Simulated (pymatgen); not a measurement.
# Indexing a cubic powder pattern

The plot shows the powder lines of a cubic crystal, for X-rays of 0.7293 Å. The first eight lines stand at 2θ = 12.75°, 14.73°, 20.89°, 24.55°, 25.66°, 29.71°, 32.45° and 33.32°. What is the lattice, and how long is the edge of its cell?

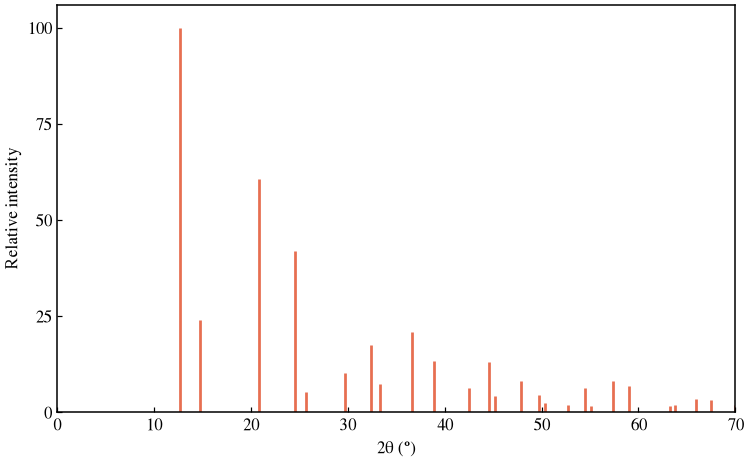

**Answer.**

For a cubic cell sin² θ = λ²(h² + k² + l²)/(4a²), so the values of sin² θ stand to each other as sums of three squares. Divided by the first they become whole only when multiplied by 3:

| 2θ (°) | sin² θ | ratio to the first | × 3 | hkl | a (Å) |
| --- | --- | --- | --- | --- | --- |
| 12.75 | 0.01233 | 1.000 | 3 | 111 | 5.688 |
| 14.73 | 0.01643 | 1.333 | 4 | 200 | 5.689 |
| 20.89 | 0.03287 | 2.666 | 8 | 220 | 5.689 |
| 24.55 | 0.04520 | 3.666 | 11 | 311 | 5.689 |
| 25.66 | 0.04931 | 4.000 | 12 | 222 | 5.689 |
| 29.71 | 0.06573 | 5.331 | 16 | 400 | 5.689 |
| 32.45 | 0.07807 | 6.332 | 19 | 331 | 5.689 |
| 33.32 | 0.08219 | 6.667 | 20 | 420 | 5.688 |

The sums 3, 4, 8, 11, 12, 16, 19, 20 belong to indices that are all even or all odd ((111), (200), (220), (311), (222), (400), (331), (420)), which marks a face-centred lattice. Each line then gives a = λ√(h² + k² + l²)/(2 sin θ); the mean is 5.689 Å. The pattern is a simulation for Li₂S, whose cell in it measures 5.689 Å. Lines under 1 % of the strongest are left out.

Cost of the run (pymatgen, X-ray powder pattern, Li2S): 1.4 s of wall time on 1 thread of Arm Neoverse V1, shared host.
